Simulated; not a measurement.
**Geometry relaxation, with input and output: ZnS (part 1 of 2)**

- system: ZnS (4 atoms in the cell)
- method: DFT PBEsol, scalar-relativistic, plane waves, PAW, no spin polarisation

The structure derives from an entry of the Crystallography Open Database. It belongs to a series of runs on one base structure; here: relaxed at 11 GPa. Figures and captions count atoms from 1; the log counts them from 0 in places.

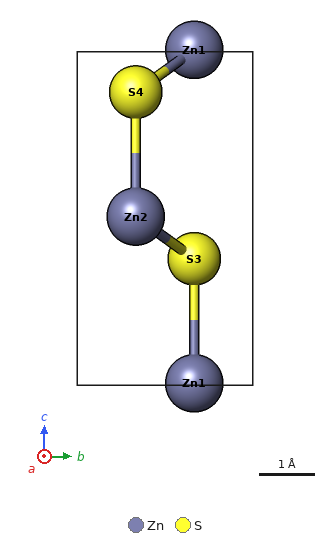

*The input geometry (ball-and-stick view of the cell of the calculation, along the a axis; atoms are numbered from 1 in the order of the input).*

**Input file**
```yaml
crystal:
  lattice:
    - [3.7089939137, 0.0, 0.0]
    - [-1.8544969568, 3.2120829518, 0.0]
    - [0.0, 0.0, 6.101872323]
  atoms:
    - { symbol: Zn, position: [0.3333333333, 0.6666666667, 0.0058263464] }
    - { symbol: Zn, position: [0.6666666667, 0.3333333333, 0.5058263464] }
    - { symbol: S, position: [0.3333333333, 0.6666666667, 0.3791736536] }
    - { symbol: S, position: [0.6666666667, 0.3333333333, 0.8791736536] }
basis:
  ecutwfc: 420
kpoints:
  mp_grid: { grid: [12, 12, 6] }
hamiltonian:
  xc: pbesol
scf:
  occupations: { method: fixed }
output:
  forces: true
  stress: true
  eigenvalues: true
  write_density: true
  write_potential: true
  elf: true
  volumetric_format: npy
relax:
  adjacent_minimum: "off"
  f_tol: 0.001
  max_steps: 60
  cell: { stress_tol: 0.02, p_target: 11.0 }
```

Launched with:
```bash
dft run input.yaml --threads 1 --pin off --max-ram 3072MiB --backend cpu --events-out ev --progress --plain --runs-dir out
```

**Log**
```
Engine: dft, aarch64-unknown-linux-gnu
Pseudopotentials: kind: paw
Pseudopotential: Zn, paw, valence charge 12, recommended cutoff 420 eV (normal), Zn.paw
Pseudopotential: S, paw, valence charge 6, recommended cutoff 420 eV (normal), S.paw
Functional definition: PBEsol
  exchange = pbesol_x
  correlation = pbesol_c
Crystal: 4 atoms, lattice volume = 72.695 Å³
Basis set: ecut = 420 eV, 1401 PW (Γ), exchange–correlation on 50×50×90 points (8 copies of the dense FFT grid, shifted against one another)
Bands: 22, of which v1, the nominal top of the filled ones, is band 18 counted from 1 (17 counted from 0)
Symmetry: 12 space group operations
Space group: P63mc (ITA 186), of the structure as read, at distance tolerance 4.2e-5 Å
k-points: 76 of 864 (time reversal used)
Non-local potential: Zn, projectors of the file, l = 0: 2, l = 1: 2, l = 2: 3, l = 3: 1
Non-local potential: S, projectors of the file, l = 0: 2, l = 1: 2, l = 2: 2
PAW form: soft (Blöchl's): semilocal exchange-correlation on the pseudo side does not see the compensation charge
PAW frozen core: Zn, regenerated for the run's functional, and the local potential with it (the file was generated under x = pbe(κ = 0.804, μ = 0.2195149727645171), c = pbe(β = 0.06672455060314922))
PAW frozen core: S, regenerated for the run's functional, and the local potential with it (the file was generated under x = pbe(κ = 0.804, μ = 0.2195149727645171), c = pbe(β = 0.06672455060314922))
PAW one-centre angular grid: Zn, 590 points (default); XC on 64 Gauss nodes
PAW one-centre angular grid: S, 110 points (default); XC on 64 Gauss nodes
Initial density: superposition of atomic densities (neutral atoms: chi_scale 0, normalization atom), corrected by the library's trained network
Initial wavefunctions: pseudopotential atomic-orbital guess
Functional: x = pbesol(κ = 0.804, μ = 0.12345679012345678), c = pbesol(β = 0.046)
SCF iter   1: F=—  HF=-8334.816191 eV  |F-HF|=—  |Δ(HF+E_count)|=         —  Δρ=5.66e-3  dr2=2.39e-2  ethr=1.77e-3  ⟨swp⟩=4.9  Hψ=7340  notcnv=0  defer=146
preconditioner: auto → Resta (q_TF=auto, 2.427 Å⁻¹)  ε∞=6.7  [insulator: Δε(μ)=2.350 eV  Ē_g=10.907 eV  n_scr=22 (ndim 8)  ℏωp=26.1 eV  f_vac=0.027  ε∞_Penn≈6.7]
SCF iter   2: F=—  HF=-8334.809831 eV  |F-HF|=—  |Δ(HF+E_count)|=   6.36e-3  Δρ=2.07e-3  dr2=5.13e-3  ethr=6.63e-5  ⟨swp⟩=2.3  Hψ=3585  notcnv=0  defer=150
SCF iter   3: F=—  HF=-8334.808829 eV  |F-HF|=—  |Δ(HF+E_count)|=   1.00e-3  Δρ=1.63e-3  dr2=1.29e-3  ethr=1.42e-5  ⟨swp⟩=2.0  Hψ=3074  notcnv=0  defer=150
SCF iter   4: F=—  HF=-8334.808340 eV  |F-HF|=—  |Δ(HF+E_count)|=   4.89e-4  Δρ=3.77e-4  dr2=9.60e-5  ethr=3.57e-6  ⟨swp⟩=2.0  Hψ=3033  notcnv=0  defer=150
SCF iter   5: F=—  HF=-8334.808368 eV  |F-HF|=—  |Δ(HF+E_count)|=   2.73e-5  Δρ=8.24e-5  dr2=7.82e-6  ethr=2.67e-7  ⟨swp⟩=3.0  Hψ=3103  notcnv=0  defer=1
SCF iter   6: F=—  HF=-8334.808372 eV  |F-HF|=—  |Δ(HF+E_count)|=   4.18e-6  Δρ=4.13e-5  dr2=9.77e-7  ethr=2.17e-8  ⟨swp⟩=2.0  Hψ=3040  notcnv=0  defer=16
SCF iter   7: F=-8334.808372 eV  HF=-8334.808372 eV  |F-HF|=4.84e-8  |Δ(HF+E_count)|=   5.00e-7  Δρ=6.86e-6  dr2=4.36e-8  ethr=2.78e-10  ⟨swp⟩=8.1  Hψ=13696  notcnv=0
SCF 1 converged in 7 iterations: F = -8334.808372 eV  dr2 = 4.36e-8
  greatest PAW one-centre occupation: 0.982 electrons in one spin orbital (limit 2), on the Zn atom at site 1 (counted from 0), in its partial waves of l = 2
relax step   1: F+E_penalty+E_count = -8334.80837243 eV  Δ(F+E_penalty+E_count) = +0.000e0 eV  max|allowed force component| = 2.562e-4 eV/Å  Δτ_max = 0.0000 Å  P = +4.997 GPa  Ω = 72.695 Å³  (7 SCF iters, dr2 threshold 1.00e-7 eV, accepted)
Crystal: 4 atoms, lattice volume = 69.959 Å³
Basis set: ecut = 420 eV, 1353 PW (Γ), exchange–correlation on 50×50×90 points (8 copies of the dense FFT grid, shifted against one another)
Initial density: handed on by an earlier stage of this run
Initial wavefunctions: those handed on with the density
iter 1 solved again at ethr=9.44e-6 eV; its pass at ethr=3.10e-3 eV (dr2=3.40e-3 eV) is discarded
SCF iter   1: F=—  HF=-8334.690848 eV  |F-HF|=—  |Δ(HF+E_count)|=         —  Δρ=2.53e-3  dr2=3.44e-3  ethr=9.44e-6  ⟨swp⟩=1.8  Hψ=8708  notcnv=0  defer=149
preconditioner: auto → Resta (q_TF=auto, 2.442 Å⁻¹)  ε∞=6.7  [insulator: Δε(μ)=2.576 eV  Ē_g=11.115 eV  n_scr=22 (ndim 8)  ℏωp=26.6 eV  f_vac=0.017  ε∞_Penn≈6.7]
SCF iter   2: F=—  HF=-8334.690163 eV  |F-HF|=—  |Δ(HF+E_count)|=   6.84e-4  Δρ=9.25e-4  dr2=7.25e-4  ethr=9.44e-6  ⟨swp⟩=2.1  Hψ=2825  notcnv=0  defer=149
SCF iter   3: F=—  HF=-8334.690053 eV  |F-HF|=—  |Δ(HF+E_count)|=   1.11e-4  Δρ=8.73e-4  dr2=3.18e-4  ethr=2.01e-6  ⟨swp⟩=2.0  Hψ=3029  notcnv=0  defer=147
SCF iter   4: F=—  HF=-8334.689972 eV  |F-HF|=—  |Δ(HF+E_count)|=   8.06e-5  Δρ=1.84e-4  dr2=3.33e-5  ethr=8.83e-7  ⟨swp⟩=2.0  Hψ=3011  notcnv=0  defer=124
SCF iter   5: F=—  HF=-8334.689988 eV  |F-HF|=—  |Δ(HF+E_count)|=   1.54e-5  Δρ=4.76e-5  dr2=2.32e-6  ethr=9.26e-8  ⟨swp⟩=2.9  Hψ=3089  notcnv=0  defer=130
SCF iter   6: F=-8334.689990 eV  HF=-8334.689990 eV  |F-HF|=1.41e-7  |Δ(HF+E_count)|=   2.05e-6  Δρ=1.52e-5  dr2=1.06e-7  ethr=1.11e-9  ⟨swp⟩=10.9  Hψ=14012  notcnv=0
SCF 2 converged in 6 iterations: F = -8334.689990 eV  dr2 = 1.06e-7
relax step   2: F+E_penalty+E_count = -8334.68998984 eV  Δ(F+E_penalty+E_count) = +1.184e-1 eV  max|allowed force component| = 1.021e-2 eV/Å  Δτ_max = 0.0008 Å  P = +9.159 GPa  Ω = 69.959 Å³  energy of the carried Pulay correction = +1.311e-3 eV  (6 SCF iters, dr2 threshold 4.00e-7 eV, accepted)
Crystal: 4 atoms, lattice volume = 68.810 Å³
Basis set: ecut = 420 eV, 1317 PW (Γ), exchange–correlation on 50×50×90 points (8 copies of the dense FFT grid, shifted against one another)
iter 1 solved again at ethr=2.08e-6 eV; its pass at ethr=3.10e-3 eV (dr2=7.49e-4 eV) is discarded
SCF iter   1: F=—  HF=-8334.618004 eV  |F-HF|=—  |Δ(HF+E_count)|=         —  Δρ=1.21e-3  dr2=7.60e-4  ethr=2.08e-6  ⟨swp⟩=2.0  Hψ=8753  notcnv=0  defer=142
preconditioner: auto → Resta (q_TF=auto, 2.449 Å⁻¹)  ε∞=6.7  [insulator: Δε(μ)=2.644 eV  Ē_g=11.204 eV  n_scr=22 (ndim 8)  ℏωp=26.9 eV  f_vac=0.017  ε∞_Penn≈6.7]
SCF iter   2: F=—  HF=-8334.617852 eV  |F-HF|=—  |Δ(HF+E_count)|=   1.52e-4  Δρ=4.19e-4  dr2=1.46e-4  ethr=2.08e-6  ⟨swp⟩=2.0  Hψ=2881  notcnv=0  defer=132
SCF iter   3: F=—  HF=-8334.617835 eV  |F-HF|=—  |Δ(HF+E_count)|=   1.70e-5  Δρ=4.04e-4  dr2=6.85e-5  ethr=4.06e-7  ⟨swp⟩=2.0  Hψ=2885  notcnv=0  defer=4
SCF iter   4: F=—  HF=-8334.617818 eV  |F-HF|=—  |Δ(HF+E_count)|=   1.67e-5  Δρ=8.64e-5  dr2=7.13e-6  ethr=1.90e-7  ⟨swp⟩=2.0  Hψ=2851  notcnv=0  defer=2
SCF iter   5: F=—  HF=-8334.617822 eV  |F-HF|=—  |Δ(HF+E_count)|=   3.47e-6  Δρ=2.22e-5  dr2=5.00e-7  ethr=1.98e-8  ⟨swp⟩=2.8  Hψ=3007  notcnv=0  defer=2
SCF iter   6: F=-8334.617822 eV  HF=-8334.617822 eV  |F-HF|=2.92e-8  |Δ(HF+E_count)|=   4.00e-7  Δρ=7.53e-6  dr2=2.38e-8  ethr=1.11e-9  ⟨swp⟩=10.4  Hψ=13843  notcnv=0
SCF 3 converged in 6 iterations: F = -8334.617822 eV  dr2 = 2.38e-8
  greatest PAW one-centre occupation: 0.982 electrons in one spin orbital (limit 2), on the Zn atom at site 0 (counted from 0), in its partial waves of l = 2
relax step   3: F+E_penalty+E_count = -8334.61782197 eV  Δ(F+E_penalty+E_count) = +7.217e-2 eV  max|allowed force component| = 1.169e-2 eV/Å  Δτ_max = 0.0013 Å  P = +11.162 GPa  Ω = 68.810 Å³  energy of the carried Pulay correction = +1.876e-3 eV  (6 SCF iters, dr2 threshold 4.00e-7 eV, accepted)
Crystal: 4 atoms, lattice volume = 68.879 Å³
iter 1 solved again at ethr=2.54e-8 eV; its pass at ethr=3.10e-3 eV (dr2=9.15e-6 eV) is discarded
SCF iter   1: F=—  HF=-8334.622602 eV  |F-HF|=—  |Δ(HF+E_count)|=         —  Δρ=1.65e-4  dr2=9.63e-6  ethr=2.54e-8  ⟨swp⟩=2.1  Hψ=7910  notcnv=0  defer=149
preconditioner: auto → Resta (q_TF=auto, 2.449 Å⁻¹)  ε∞=6.7  [insulator: Δε(μ)=2.634 eV  Ē_g=11.206 eV  n_scr=22 (ndim 8)  ℏωp=26.8 eV  f_vac=0.018  ε∞_Penn≈6.7]
SCF iter   2: F=—  HF=-8334.622608 eV  |F-HF|=—  |Δ(HF+E_count)|=   6.33e-6  Δρ=8.39e-5  dr2=2.70e-6  ethr=2.54e-8  ⟨swp⟩=2.0  Hψ=2860  notcnv=0  defer=149
SCF iter   3: F=—  HF=-8334.622608 eV  |F-HF|=—  |Δ(HF+E_count)|=   1.94e-7  Δρ=4.16e-5  dr2=6.54e-7  ethr=7.50e-9  ⟨swp⟩=2.0  Hψ=2851  notcnv=0  defer=149
SCF iter   4: F=—  HF=-8334.622607 eV  |F-HF|=—  |Δ(HF+E_count)|=   3.55e-7  Δρ=9.71e-6  dr2=7.85e-8  ethr=1.82e-9  ⟨swp⟩=2.0  Hψ=2888  notcnv=0  defer=149
SCF iter   5: F=-8334.622607 eV  HF=-8334.622607 eV  |F-HF|=1.31e-9  |Δ(HF+E_count)|=   4.99e-9  Δρ=1.85e-6  dr2=3.07e-9  ethr=2.03e-10  ⟨swp⟩=10.5  Hψ=12497  notcnv=0
SCF 4 converged in 5 iterations: F = -8334.622607 eV  dr2 = 3.07e-9
relax step   4: F+E_penalty+E_count = -8334.62260731 eV  Δ(F+E_penalty+E_count) = -4.785e-3 eV  max|allowed force component| = 8.366e-3 eV/Å  Δτ_max = 0.0017 Å  P = +11.028 GPa  Ω = 68.879 Å³  energy of the carried Pulay correction = +1.842e-3 eV  (5 SCF iters, dr2 threshold 7.29e-8 eV, accepted)
Crystal: 4 atoms, lattice volume = 68.896 Å³
iter 1 solved again at ethr=2.57e-9 eV; its pass at ethr=3.10e-3 eV (dr2=9.26e-7 eV) is discarded
SCF iter   1: F=—  HF=-8334.623737 eV  |F-HF|=—  |Δ(HF+E_count)|=         —  Δρ=4.95e-5  dr2=1.01e-6  ethr=2.57e-9  ⟨swp⟩=2.0  Hψ=7752  notcnv=0
preconditioner: auto → Resta (q_TF=auto, 2.449 Å⁻¹)  ε∞=6.7  [insulator: Δε(μ)=2.633 eV  Ē_g=11.205 eV  n_scr=22 (ndim 8)  ℏωp=26.8 eV  f_vac=0.018  ε∞_Penn≈6.7]
SCF iter   2: F=—  HF=-8334.623745 eV  |F-HF|=—  |Δ(HF+E_count)|=   7.97e-6  Δρ=2.50e-5  dr2=2.65e-7  ethr=2.57e-9  ⟨swp⟩=2.0  Hψ=2888  notcnv=0
SCF iter   3: F=—  HF=-8334.623745 eV  |F-HF|=—  |Δ(HF+E_count)|=   3.42e-8  Δρ=1.13e-5  dr2=4.67e-8  ethr=7.37e-10  ⟨swp⟩=2.0  Hψ=2821  notcnv=0
SCF iter   4: F=-8334.623745 eV  HF=-8334.623745 eV  |F-HF|=1.42e-10  |Δ(HF+E_count)|=   2.47e-8  Δρ=2.88e-6  dr2=5.22e-9  ethr=4.40e-11  ⟨swp⟩=9.4  Hψ=12145  notcnv=0
SCF 5 converged in 4 iterations: F = -8334.623745 eV  dr2 = 5.22e-9
relax step   5: F+E_penalty+E_count = -8334.62374463 eV  Δ(F+E_penalty+E_count) = -1.137e-3 eV  max|allowed force component| = 1.934e-4 eV/Å  Δτ_max = 0.0005 Å  P = +11.000 GPa  Ω = 68.896 Å³  energy of the carried Pulay correction = +1.833e-3 eV  (4 SCF iters, dr2 threshold 1.59e-8 eV, accepted)
Initial wavefunctions: pseudopotential atomic-orbital guess (no wavefunctions were taken with the density)
iter 1 solved again at ethr=1.70e-7 eV; its pass at ethr=3.10e-3 eV (dr2=6.13e-5 eV) is discarded
SCF iter   1: F=—  HF=-8334.621968 eV  |F-HF|=—  |Δ(HF+E_count)|=         —  Δρ=8.71e-5  dr2=1.32e-6  ethr=1.70e-7  ⟨swp⟩=3.0  Hψ=11439  notcnv=0  defer=148
preconditioner: auto → Resta (q_TF=auto, 2.449 Å⁻¹)  ε∞=6.7  [insulator: Δε(μ)=2.633 eV  Ē_g=11.205 eV  n_scr=22 (ndim 8)  ℏωp=26.8 eV  f_vac=0.019  ε∞_Penn≈6.7]
SCF iter   2: F=—  HF=-8334.621977 eV  |F-HF|=—  |Δ(HF+E_count)|=   8.94e-6  Δρ=1.16e-4  dr2=4.51e-6  ethr=3.66e-9  ⟨swp⟩=2.0  Hψ=2912  notcnv=0  defer=144
SCF iter   3: F=—  HF=-8334.621977 eV  |F-HF|=—  |Δ(HF+E_count)|=   1.04e-7  Δρ=1.95e-5  dr2=7.29e-8  ethr=3.66e-9  ⟨swp⟩=2.0  Hψ=2888  notcnv=0  defer=144
SCF iter   4: F=—  HF=-8334.621977 eV  |F-HF|=—  |Δ(HF+E_count)|=   3.48e-7  Δρ=4.36e-6  dr2=3.94e-9  ethr=2.02e-10  ⟨swp⟩=2.0  Hψ=3040  notcnv=0  defer=144
SCF iter   5: F=—  HF=-8334.621977 eV  |F-HF|=—  |Δ(HF+E_count)|=   2.79e-8  Δρ=9.02e-7  dr2=3.06e-10  ethr=1.09e-11  ⟨swp⟩=2.0  Hψ=2995  notcnv=0  defer=144
SCF iter   6: F=—  HF=-8334.621977 eV  |F-HF|=—  |Δ(HF+E_count)|=  3.62e-10  Δρ=2.38e-7  dr2=3.17e-11  ethr=1.00e-12  ⟨swp⟩=2.0  Hψ=2903  notcnv=0  defer=144
SCF iter   7: F=-8334.621977 eV  HF=-8334.621977 eV  |F-HF|=7.28e-12  |Δ(HF+E_count)|=  4.73e-11  Δρ=5.72e-8  dr2=3.68e-12  ethr=1.00e-12  ⟨swp⟩=8.1  Hψ=9866  notcnv=0
SCF 6 converged in 7 iterations: F = -8334.621977 eV  dr2 = 3.68e-12
relax step   6: F+E_penalty+E_count = -8334.62197653 eV  Δ(F+E_penalty+E_count) = +1.768e-3 eV  max|allowed force component| = 2.133e-4 eV/Å  Δτ_max = 0.0000 Å  P = +10.993 GPa  Ω = 68.896 Å³  stress off target by 9.75e-3 GPa  SCF on the basis re-selected at this cell (its energy is not comparable with the rows above)  (7 SCF iters)
```

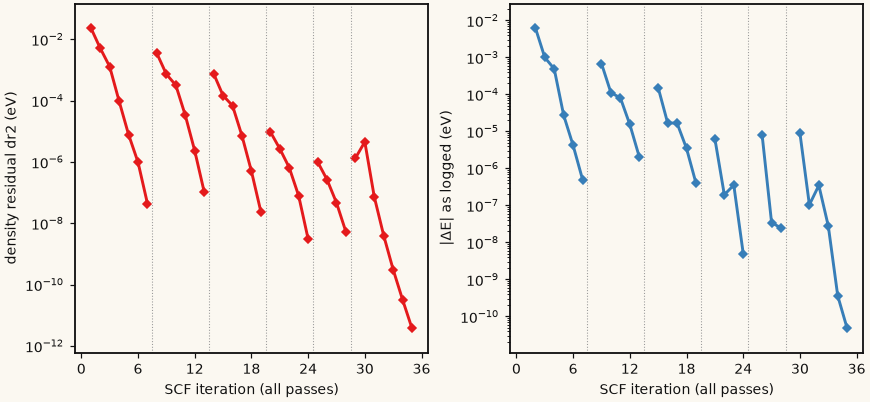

*Convergence of the self-consistent field: density residual dr2 and size of the energy change against the SCF iteration. The dotted lines part the SCF passes of the relaxation: geometry steps, rejected trials and re-solves on a re-selected basis.*

The 6 passes take 4 to 7 iterations each, 35 in all.

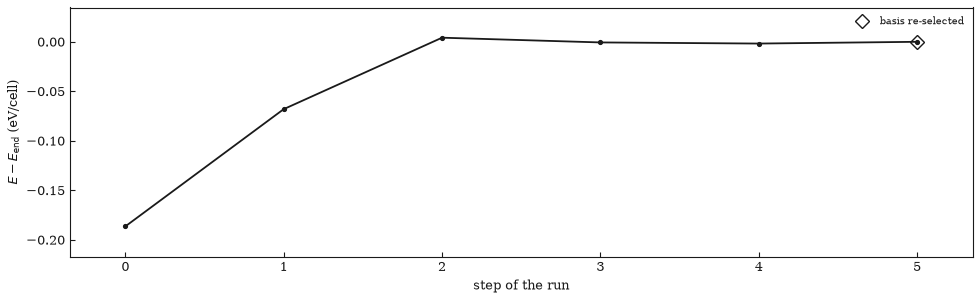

*Progress of the relaxation, step by step (the first geometry is step 0 here and step 1 in the log).*

Timing: a run of the PBEsol cell relaxation behind this (4 atoms in its input) needed 68 s on one thread of Arm Neoverse V2, with a peak memory of 0.44 GiB. The host was shared, and the program was a development build.
